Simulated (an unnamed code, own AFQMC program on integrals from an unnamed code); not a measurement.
**CH4+ (doublet): AFQMC on the coupled-cluster ladder, 6-31G**

How near does AFQMC come to the top of the ladder for CH4+ (doublet)?

Computed with the unnamed code, Gaussian basis, and an in-house AFQMC program on its integrals; all values are calculated. Level: 6-31G, frozen cores.

The runs, in order: Full CI; PBE (unrestricted); r2SCAN (unrestricted); PBE0 (unrestricted); B3LYP (unrestricted); wB97M-V (unrestricted); B2PLYP (unrestricted); CCSD(T) on UHF; Full CI; Full CI (quartet); CCSDT(Q) on UHF; CCSDTQ on UHF; Phaseless AFQMC, CISD trial on UHF; Phaseless AFQMC, single-determinant trial on UHF; Free-projection AFQMC, CISD trial on UHF.

1 further run of the same task is left out (it didn't finish).

**1. The system**

The geometry is a PBE0/def2-TZVP stationary point (not a proven minimum).

5 atoms, charge 1, spin multiplicity 2.

Atoms are counted from 1 here; the program's logs count them from 0.

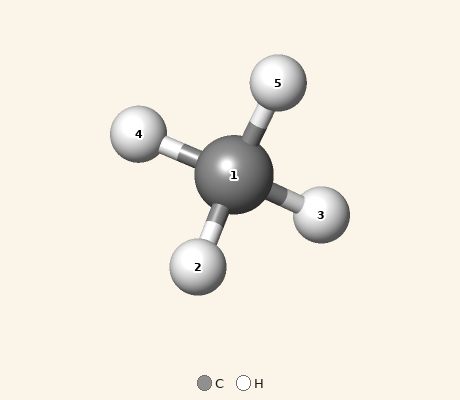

The geometry (carbon grey, hydrogen white); atoms are numbered from 1 in the order of the file.

**2. Full CI**

File in.yaml:

```yaml
crystal:
  periodic: [false, false, false]
  atoms:
    - {symbol: C, position_ang: [0.000000, 0.000000, 0.000000]}
    - {symbol: H, position_ang: [0.364650, 0.749992, 0.747980]}
    - {symbol: H, position_ang: [-0.374199, -0.745045, 0.748208]}
    - {symbol: H, position_ang: [-0.362222, 0.746225, -0.752912]}
    - {symbol: H, position_ang: [0.371770, -0.751172, -0.743276]}
basis:
  gaussian: {orbitals: 6-31G}
total_charge: 1
magnetization: {spin_polarized: false, initial_magnetization: 1}
correlation: {method: fci, electrons: outside_noble_gas}
```

Command:

```console
dft run in.yaml --threads 1 --pin off --events-out ev --progress --plain --max-ram 1843MiB
```

What it wrote:

```text
Functional definition: HF
  name "HF"
  cite "Fock, Z. Phys. 61, 126 (1930) doi:10.1007/BF01340294"
  parent pbe
  exchange = exact_x
  correlation = 0
386 factors; integrals over basis functions are off by at most 7.9e-8 eV
mean field evaluation 1: about -1080.3711 eV, gradient 1.9e1 eV
mean field evaluation 2: about -1080.3688 eV, gradient 1.9e1 eV
mean field evaluation 4: about -1081.2461 eV, gradient 8.0e-1 eV
mean field evaluation 8: about -1081.2476 eV, gradient 1.3e-6 eV
mean field -1081.24756420 eV, -39.7351150885 hartree, gradient 3.4e-6 eV, S^2 0.750000; 0 other end points of the search recorded, 0 dependent functions left out
mean field evaluation 16: about -1081.2699 eV, gradient 1.3e-3 eV
1 core orbitals not correlated: weight in the atoms' cores, before any rotation towards them, 1.000 or more for the frozen orbitals, at most 0.000 for the correlated occupied ones
reference -1081.24756420 eV, -39.7351150885 hartree; 4, 3 occupied and 12, 13 virtual orbitals, 386 factors
state -1084.08684313 eV, -39.8394566647 hartree
Total energy: -1084.08684313 eV, -39.8394566647 hartree
```

Run time: 1.6 s. Hardware: 1 thread of Arm Neoverse V1, shared host.

From the report: 254,368 determinants, symmetry A1.

**3. PBE (unrestricted)**

Edit in.yaml of step 2 so:

```diff
@@ -11,3 +11,4 @@
 total_charge: 1
-magnetization: {spin_polarized: false, initial_magnetization: 1}
-correlation: {method: fci, electrons: outside_noble_gas}
+magnetization: {spin_polarized: true, initial_magnetization: 1}
+hamiltonian: {xc: {name: PBE}}
+output: {orbitals: {seedname: orbitals}}
```

Launched as before.

What it wrote:

```text
Functional definition: PBE
  name "PBE"
  cite "Perdew, Burke & Ernzerhof, Phys. Rev. Lett. 77, 3865 (1996) doi:10.1103/PhysRevLett.77.3865"
  parent pbe
  parameter kappa = 0.804
  parameter beta = 0.06672455060314922
  exchange = pbe_x(kappa = kappa, mu = beta*pi^2/3)
  correlation = pbe_c(beta = beta)
255 factors; integrals over basis functions are off by at most 2.4e-4 eV
mean field evaluation 1: about -1081.0088 eV, gradient 3.7e1 eV
mean field evaluation 2: about -1078.6455 eV, gradient 4.0e1 eV
mean field evaluation 4: about -1087.9186 eV, gradient 3.1e-2 eV
mean field evaluation 8: about -1087.9105 eV, gradient 7.6e-5 eV
mean field -1087.91050611 eV, -39.9799736873 hartree, gradient 8.5e-5 eV, S^2 0.750386; 0 other end points of the search recorded, 0 dependent functions left out
reference -1087.91052334 eV, -39.9799743207 hartree; 5, 4 occupied and 12, 13 virtual orbitals, 255 factors
Total energy: -1087.91052334 eV, -39.9799743207 hartree
```

Wall time 0.33 s (1 thread of Arm Neoverse V1, shared host).

From the report: ⟨S²⟩ of the determinant 0.750 (pure doublet: 0.75).

**4. r2SCAN (unrestricted)**

Edit in.yaml of step 3 so:

```diff
@@ -12,3 +12,2 @@
 magnetization: {spin_polarized: true, initial_magnetization: 1}
-hamiltonian: {xc: {name: PBE}}
-output: {orbitals: {seedname: orbitals}}
+hamiltonian: {xc: {name: r2SCAN}}
```

The command is unchanged.

What it wrote:

```text
Functional definition: r2SCAN
  name "r2SCAN"
  cite "Furness, Kaplan, Ning, Perdew & Sun, J. Phys. Chem. Lett. 11, 8208 (2020) doi:10.1021/acs.jpclett.0c02405"
  cite "Furness, Kaplan, Ning, Perdew & Sun, J. Phys. Chem. Lett. 11, 9248 (2020) doi:10.1021/acs.jpclett.0c03077"
  parent r2scan
  parameter k0 = 0.174
  parameter k1 = 0.065
  parameter a1 = 4.9479
  exchange = r2scan_x(k0 = k0, k1 = k1, a1 = a1)
  correlation = r2scan_c
255 factors; integrals over basis functions are off by at most 2.4e-4 eV
mean field evaluation 1: about -1083.4489 eV, gradient 3.3e1 eV
mean field evaluation 2: about -1083.5006 eV, gradient 3.1e1 eV
mean field evaluation 4: about -1088.7771 eV, gradient 4.7e-2 eV
mean field evaluation 8: about -1088.7707 eV, gradient 1.7e-3 eV
mean field -1088.77066094 eV, -40.0115837941 hartree, gradient 2.1e-5 eV, S^2 0.751013; 0 other end points of the search recorded, 0 dependent functions left out
reference -1088.77066535 eV, -40.0115839563 hartree; 5, 4 occupied and 12, 13 virtual orbitals, 255 factors
Total energy: -1088.77066535 eV, -40.0115839563 hartree
```

Wall time 0.84 s (1 thread of Arm Neoverse V1, shared host).

From the report: ⟨S²⟩ of the determinant 0.751 (pure doublet: 0.75).

**5. PBE0 (unrestricted)**

Edit in.yaml of step 4 so:

```diff
@@ -12,2 +12,3 @@
 magnetization: {spin_polarized: true, initial_magnetization: 1}
-hamiltonian: {xc: {name: r2SCAN}}
+hamiltonian: {xc: {name: PBE0}}
+output: {orbitals: {seedname: orbitals}}
```

The command is unchanged.

What it wrote:

```text
Functional definition: PBE0
  name "PBE0"
  cite "Adamo & Barone, J. Chem. Phys. 110, 6158 (1999) doi:10.1063/1.478522"
  cite "Perdew, Burke & Ernzerhof, Phys. Rev. Lett. 77, 3865 (1996) doi:10.1103/PhysRevLett.77.3865"
  parent pbe
  parameter a = 0.25
  parameter kappa = 0.804
  parameter beta = 0.06672455060314922
  exchange = (1 - a)*pbe_x(kappa = kappa, mu = beta*pi^2/3) + a*exact_x
  correlation = pbe_c(beta = beta)
255 factors; integrals over basis functions are off by at most 2.4e-4 eV
mean field evaluation 1: about -1083.7783 eV, gradient 3.0e1 eV
mean field evaluation 2: about -1084.8763 eV, gradient 2.4e1 eV
mean field evaluation 4: about -1088.0477 eV, gradient 1.3e-2 eV
mean field evaluation 8: about -1088.0408 eV, gradient 3.4e-4 eV
mean field -1088.04080324 eV, -39.9847620187 hartree, gradient 4.2e-5 eV, S^2 0.750517; 0 other end points of the search recorded, 0 dependent functions left out
reference -1088.04081595 eV, -39.9847624857 hartree; 5, 4 occupied and 12, 13 virtual orbitals, 255 factors
Total energy: -1088.04081595 eV, -39.9847624857 hartree
```

Wall time 0.36 s (1 thread of Arm Neoverse V1, shared host).

From the report: ⟨S²⟩ of the determinant 0.751 (pure doublet: 0.75).

**6. B3LYP (unrestricted)**

Edit in.yaml of step 5 so:

```diff
@@ -12,3 +12,2 @@
 magnetization: {spin_polarized: true, initial_magnetization: 1}
-hamiltonian: {xc: {name: PBE0}}
-output: {orbitals: {seedname: orbitals}}
+hamiltonian: {xc: {name: B3LYP}}
```

Launched as before.

What it wrote:

```text
Functional definition: B3LYP
  name "B3LYP"
  cite "Stephens, Devlin, Chabalowski & Frisch, J. Phys. Chem. 98, 11623 (1994) doi:10.1021/j100096a001"
  cite "Becke, Phys. Rev. A 38, 3098 (1988) doi:10.1103/PhysRevA.38.3098"
  cite "Lee, Yang & Parr, Phys. Rev. B 37, 785 (1988) doi:10.1103/PhysRevB.37.785"
  cite "Vosko, Wilk & Nusair, Can. J. Phys. 58, 1200 (1980) doi:10.1139/p80-159"
  parameter a0 = 0.2
  parameter ax = 0.72
  parameter ac = 0.81
  exchange = (1 - a0 - ax)*slater_x + ax*b88_x + a0*exact_x
  correlation = (1 - ac)*vwn_rpa_c + ac*lyp_c
255 factors; integrals over basis functions are off by at most 2.4e-4 eV
mean field evaluation 1: about -1084.5085 eV, gradient 3.2e1 eV
mean field evaluation 2: about -1085.1166 eV, gradient 2.9e1 eV
mean field evaluation 4: about -1089.6519 eV, gradient 1.4e-2 eV
mean field evaluation 8: about -1089.6451 eV, gradient 3.1e-4 eV
mean field -1089.64507095 eV, -40.0437177693 hartree, gradient 4.6e-5 eV, S^2 0.750514; 0 other end points of the search recorded, 0 dependent functions left out
reference -1089.64520756 eV, -40.0437227898 hartree; 5, 4 occupied and 12, 13 virtual orbitals, 255 factors
Total energy: -1089.64520756 eV, -40.0437227898 hartree
```

Run time: 0.39 s. Hardware: 1 thread of Arm Neoverse V1, shared host.

From the report: ⟨S²⟩ of the determinant 0.751 (pure doublet: 0.75).

**7. wB97M-V (unrestricted)**

Edit in.yaml of step 6 so:

```diff
@@ -12,2 +12,3 @@
 magnetization: {spin_polarized: true, initial_magnetization: 1}
-hamiltonian: {xc: {name: B3LYP}}
+hamiltonian: {xc: {name: wB97M-V}}
+output: {orbitals: {seedname: orbitals}}
```

Same command.

What it wrote:

```text
Functional definition: wB97M-V
  name "wB97M-V"
  cite "Mardirossian & Head-Gordon, J. Chem. Phys. 144, 214110 (2016) doi:10.1063/1.4952647"
  cite "Becke, J. Chem. Phys. 107, 8554 (1997) doi:10.1063/1.475007"
  cite "Vydrov & Van Voorhis, J. Chem. Phys. 133, 244103 (2010) doi:10.1063/1.3521275"
  # Of w^i u^j: cxij and so on, Table III.
  parameter omega = 0.3/bohr
  parameter cx = 0.15
  parameter cx01 = 1.007
  parameter cx10 = 0.259
  parameter css00 = 0.443
  parameter css04 = -1.437
  parameter css10 = -4.535
  parameter css20 = -3.390
  parameter css43 = 4.278
  parameter cos00 = 1.000
  parameter cos10 = 1.358
  parameter cos20 = 2.924
  parameter cos21 = -8.812
  parameter cos60 = -1.390
  parameter cos61 = 9.142
  parameter b = 6.0
  parameter c = 0.01
  gx(w, u) = 1 - cx + cx01*u + cx10*w
  gss(w, u) = css00 + css04*u^4 + css10*w + css20*w^2 + css43*w^4*u^3
  gos(w, u) = cos00 + cos10*w + (cos20 + cos21*u)*w^2 + (cos60 + cos61*u)*w^6
  exchange = spin_sum(e_x_unif_sr(omega)*gx(b97_w, b97_u_x)) + cx*exact_x_sr(omega) + exact_x_lr(omega)
  correlation = spin_sum(e_c_pw_mod_same_spin*gss(b97_w, b97_u_same))
      + integral(e_c_pw_mod_opposite_spin*gos(b97_w_opposite, b97_u_opposite)) + vv10(b, c)
255 factors; integrals over basis functions are off by at most 2.4e-4 eV
91 factors; integrals over basis functions are off by at most 3.1e-6 eV
mean field evaluation 1: about -1086.0460 eV, gradient 2.2e1 eV
mean field evaluation 2: about -1087.6738 eV, gradient 1.2e1 eV
mean field evaluation 4: about -1088.4361 eV, gradient 2.5e-1 eV
mean field evaluation 8: about -1088.4292 eV, gradient 3.3e-3 eV
mean field -1088.42917640 eV, -39.9990344691 hartree, gradient 3.1e-5 eV, S^2 0.750389; 0 other end points of the search recorded, 0 dependent functions left out
reference -1088.42919415 eV, -39.9990351211 hartree; 5, 4 occupied and 12, 13 virtual orbitals, 255 factors
Total energy: -1088.42919415 eV, -39.9990351211 hartree
```

It took 1.5 s on 1 thread of Arm Neoverse V1, shared host.

From the report: ⟨S²⟩ of the determinant 0.750 (pure doublet: 0.75).

**8. B2PLYP (unrestricted)**

Edit in.yaml of step 7 so:

```diff
@@ -12,3 +12,3 @@
 magnetization: {spin_polarized: true, initial_magnetization: 1}
-hamiltonian: {xc: {name: wB97M-V}}
-output: {orbitals: {seedname: orbitals}}
+hamiltonian: {xc: {name: B2PLYP}}
+correlation: {electrons: outside_noble_gas}
```

Same command.

What it wrote:

```text
Functional definition: B2PLYP
  name "B2PLYP"
  cite "Grimme, J. Chem. Phys. 124, 034108 (2006) doi:10.1063/1.2148954"
  cite "Becke, Phys. Rev. A 38, 3098 (1988) doi:10.1103/PhysRevA.38.3098"
  cite "Lee, Yang & Parr, Phys. Rev. B 37, 785 (1988) doi:10.1103/PhysRevB.37.785"
  parameter a = 0.53
  parameter c = 0.27
  exchange = (1 - a)*b88_x + a*exact_x
  correlation = (1 - c)*lyp_c + c*(mp2_os + mp2_ss)
255 factors; integrals over basis functions are off by at most 2.4e-4 eV
mean field evaluation 1: about -1084.0651 eV, gradient 2.3e1 eV
mean field evaluation 2: about -1084.0606 eV, gradient 2.3e1 eV
mean field evaluation 4: about -1086.6699 eV, gradient 2.7e-1 eV
mean field evaluation 8: about -1086.6703 eV, gradient 2.9e-3 eV
mean field -1086.67027636 eV, -39.9343960847 hartree, gradient 3.7e-6 eV, S^2 0.750955; 0 other end points of the search recorded, 0 dependent functions left out
1 core orbitals not correlated: weight in the atoms' cores, before any rotation towards them, 1.000 or more for the frozen orbitals, at most 0.000 for the correlated occupied ones
reference -1086.67036293 eV, -39.9343992660 hartree; 4, 3 occupied and 12, 13 virtual orbitals, 255 factors
second order -2.74735320 eV of doubles, -0.00000000 eV of singles
Total energy: -1087.41214829 eV, -39.9616593754 hartree
```

It took 0.42 s on 1 thread of Arm Neoverse V1, shared host.

From the report: ⟨S²⟩ of the determinant 0.751 (pure doublet: 0.75).

**9. CCSD(T) on UHF**

Edit in.yaml of step 8 so:

```diff
@@ -12,3 +12,2 @@
 magnetization: {spin_polarized: true, initial_magnetization: 1}
-hamiltonian: {xc: {name: B2PLYP}}
-correlation: {electrons: outside_noble_gas}
+correlation: {method: ccsd_t, electrons: outside_noble_gas, hamiltonian_folder: ham}
```

Launched as before.

What it wrote:

```text
Functional definition: HF
  name "HF"
  cite "Fock, Z. Phys. 61, 126 (1930) doi:10.1007/BF01340294"
  parent pbe
  exchange = exact_x
  correlation = 0
255 factors; integrals over basis functions are off by at most 2.4e-4 eV
mean field evaluation 1: about -1080.3664 eV, gradient 1.4e1 eV
mean field evaluation 2: about -1080.3641 eV, gradient 1.4e1 eV
mean field evaluation 4: about -1081.2653 eV, gradient 6.2e-1 eV
mean field evaluation 8: about -1081.2697 eV, gradient 2.9e-6 eV
mean field evaluation 16: about -1081.2697 eV, gradient 1.7e-2 eV
mean field -1081.26969400 eV, -39.7359283434 hartree, gradient 3.4e-6 eV, S^2 0.751685; 1 other end points of the search recorded, 0 dependent functions left out
1 core orbitals not correlated: weight in the atoms' cores, before any rotation towards them, 1.000 or more for the frozen orbitals, at most 0.000 for the correlated occupied ones
reference -1081.26969400 eV, -39.7359283434 hartree; 4, 3 occupied and 12, 13 virtual orbitals, 255 factors
second order -2.23113650 eV of doubles, -0.00000000 eV of singles
cycle   1  -2.60290398 eV  change   -3.7e-1 eV  update   4.1e-2
cycle   2  -2.75657845 eV  change   -1.5e-1 eV  update   1.6e-2
cycle   3  -2.76465997 eV  change   -8.1e-3 eV  update   3.5e-3
cycle   4  -2.76540073 eV  change   -7.4e-4 eV  update   9.6e-4
cycle   5  -2.76521288 eV  change    1.9e-4 eV  update   2.7e-4
cycle   6  -2.76527157 eV  change   -5.9e-5 eV  update   8.1e-5
cycle   7  -2.76527698 eV  change   -5.4e-6 eV  update   2.1e-5
cycle   8  -2.76527331 eV  change    3.7e-6 eV  update   4.2e-6
perturbative correction -0.03946770 eV, -0.0014504112 hartree
Total energy: -1084.07443500 eV, -39.8390006743 hartree
```

It took 0.27 s on 1 thread of Arm Neoverse V1, shared host.

From the report: ⟨S²⟩ of the determinant 0.752 (pure doublet: 0.75); correlation -2.8047 eV; T1 0.006; largest double amplitude 0.04.

This run also writes the integrals to the folder ham.

**10. Full CI**

File in.yaml:

```yaml
hamiltonian:
  integrals:
    folder: ../ham
correlation: {method: fci}
```

The command is unchanged.

What it wrote:

```text
Functional definition: HF
  name "HF"
  cite "Fock, Z. Phys. 61, 126 (1930) doi:10.1007/BF01340294"
  parent pbe
  exchange = exact_x
  correlation = 0
reference -1081.26969400 eV, -39.7359283434 hartree; 4, 3 occupied and 12, 13 virtual orbitals, 255 factors
state -1084.08699776 eV, -39.8394623472 hartree
Total energy: -1084.08699776 eV, -39.8394623472 hartree
```

Wall time 2.2 s (1 thread of Arm Neoverse V1, shared host).

From the report: 254,368 determinants.

**11. Full CI (quartet)**

File in.yaml:

```yaml
crystal:
  periodic: [false, false, false]
  atoms:
    - {symbol: C, position_ang: [0.000000, 0.000000, 0.000000]}
    - {symbol: H, position_ang: [0.364650, 0.749992, 0.747980]}
    - {symbol: H, position_ang: [-0.374199, -0.745045, 0.748208]}
    - {symbol: H, position_ang: [-0.362222, 0.746225, -0.752912]}
    - {symbol: H, position_ang: [0.371770, -0.751172, -0.743276]}
basis:
  gaussian: {orbitals: 6-31G}
total_charge: 1
magnetization: {spin_polarized: false, initial_magnetization: 3}
correlation: {method: fci, electrons: outside_noble_gas}
```

The command is unchanged.

What it wrote:

```text
Functional definition: HF
  name "HF"
  cite "Fock, Z. Phys. 61, 126 (1930) doi:10.1007/BF01340294"
  parent pbe
  exchange = exact_x
  correlation = 0
390 factors; integrals over basis functions are off by at most 5.3e-8 eV
mean field evaluation 1: about -1069.5106 eV, gradient 1.2e1 eV
mean field evaluation 2: about -1069.5150 eV, gradient 1.2e1 eV
mean field evaluation 4: about -1070.3847 eV, gradient 1.4e0 eV
mean field evaluation 8: about -1070.4465 eV, gradient 3.2e-2 eV
mean field evaluation 16: about -1070.4482 eV, gradient 5.8e-3 eV
mean field evaluation 32: about -1070.4067 eV, gradient 1.0e0 eV
a density is far from that of the atoms, so the factors are made again for it
407 factors; integrals over basis functions are off by at most 3.4e-8 eV
mean field evaluation 64: about -1070.4466 eV, gradient 1.7e-2 eV
mean field -1070.44656319 eV, -39.3381856225 hartree, gradient 2.1e-6 eV, S^2 3.750000; 4 other end points of the search recorded, 0 dependent functions left out
1 core orbitals not correlated: weight in the atoms' cores, before any rotation towards them, 1.000 or more for the frozen orbitals, at most 0.000 for the correlated occupied ones
reference -1070.44656319 eV, -39.3381856225 hartree; 5, 2 occupied and 11, 14 virtual orbitals, 407 factors
state -1072.77412125 eV, -39.4237218036 hartree
Total energy: -1072.77412125 eV, -39.4237218036 hartree
```

Wall time 1.8 s (1 thread of Arm Neoverse V1, shared host).

From the report: 131,040 determinants, symmetry B1.

**12. CCSDT(Q) on UHF**

Edit in.yaml of step 11 so:

```diff
@@ -11,3 +11,3 @@
 total_charge: 1
-magnetization: {spin_polarized: false, initial_magnetization: 3}
-correlation: {method: fci, electrons: outside_noble_gas}
+magnetization: {spin_polarized: true, initial_magnetization: 1}
+correlation: {method: ccsdt_q, electrons: outside_noble_gas}
```

The command is unchanged.

What it wrote:

```text
Functional definition: HF
  name "HF"
  cite "Fock, Z. Phys. 61, 126 (1930) doi:10.1007/BF01340294"
  parent pbe
  exchange = exact_x
  correlation = 0
386 factors; integrals over basis functions are off by at most 7.9e-8 eV
mean field evaluation 1: about -1080.3664 eV, gradient 1.4e1 eV
mean field evaluation 2: about -1080.3641 eV, gradient 1.4e1 eV
mean field evaluation 4: about -1081.2653 eV, gradient 6.2e-1 eV
mean field evaluation 8: about -1081.2697 eV, gradient 2.9e-6 eV
mean field evaluation 16: about -1081.2697 eV, gradient 1.7e-2 eV
mean field -1081.26970874 eV, -39.7359288853 hartree, gradient 3.5e-6 eV, S^2 0.751685; 1 other end points of the search recorded, 0 dependent functions left out
1 core orbitals not correlated: weight in the atoms' cores, before any rotation towards them, 1.000 or more for the frozen orbitals, at most 0.000 for the correlated occupied ones
reference -1081.26970874 eV, -39.7359288853 hartree; 4, 3 occupied and 12, 13 virtual orbitals, 386 factors
second order -2.23118476 eV of doubles, -0.00000000 eV of singles
cycle   1  -2.60292856 eV  change   -3.7e-1 eV  update   4.4e-2
cycle   2  -2.80541493 eV  change   -2.0e-1 eV  update   1.9e-2
cycle   3  -2.81331613 eV  change   -7.9e-3 eV  update   4.2e-3
cycle   4  -2.81440690 eV  change   -1.1e-3 eV  update   1.4e-3
cycle   5  -2.81432517 eV  change    8.2e-5 eV  update   4.4e-4
cycle   6  -2.81439025 eV  change   -6.5e-5 eV  update   1.4e-4
cycle   7  -2.81442451 eV  change   -3.4e-5 eV  update   5.4e-5
cycle   8  -2.81440463 eV  change    2.0e-5 eV  update   1.3e-5
cycle   9  -2.81440463 eV  change    4.6e-9 eV  update   4.1e-6
cycle  10  -2.81440706 eV  change   -2.4e-6 eV  update   1.1e-6
cycle  11  -2.81440701 eV  change    4.9e-8 eV  update   3.0e-7
perturbative correction -0.00256052 eV, -0.0000940974 hartree
Total energy: -1084.08667627 eV, -39.8394505326 hartree
```

Wall time 2 s (1 thread of Arm Neoverse V1, shared host).

From the report: ⟨S²⟩ of the determinant 0.752 (pure doublet: 0.75); correlation -2.8170 eV; T1 0.006; largest double amplitude 0.04.

[end of part 1 of 2]
